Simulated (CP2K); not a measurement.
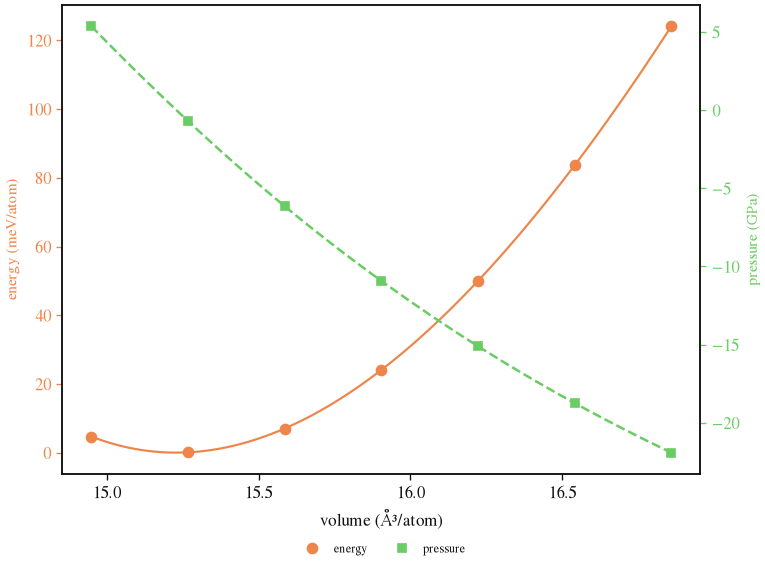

The plot gives the computed energy and pressure against volume for Pt, space group Im-3m (No. 229).

Cell as given: a = 2.744 Å, b = 2.744 Å, c = 2.744 Å, α = 109.47°, β = 109.47°, γ = 109.47°; 1 atom.

Computed with CP2K 2026.2: DFT in Gaussian orbitals with a plane-wave density, no spin polarisation; energies at scaled volumes of the given cell, shape and fractions fixed, counted from the fit's minimum, third-order Birch-Murnaghan fit. Level: PBEsol.

- k mesh: 12×12×12
- occupations: Fermi–Dirac
- smearing width: 0.01 eV
- potentials: GTH PBE with UZH TZVP basis
- density cutoff: 6123 eV
- program settings: ngrids 4, basis sets Pt TZVP-MOLOPT-PBE-GTH-q18, cutoff ry 450 Ry, rel cutoff ry 60 Ry

**What equilibrium volume and bulk modulus follow from the curve?**

A third-order Birch–Murnaghan fit gives V0 = 15.23 Å³/atom, B0 = 282 GPa and B′ = 5.3.

**Read off the course of the pressure.**

It falls from 5.37 GPa at volume 14.95 Å³/atom to −21.91 GPa at 16.86 Å³/atom, and changes sign near 15.23 Å³/atom.

Keep in mind: spin-orbit coupling left out, heavy elements.

Timing: the PBEsol equation of state behind this took 6.1 min of wall time on one thread of Arm Neoverse V2. The host was shared with other jobs, which can slow a run.
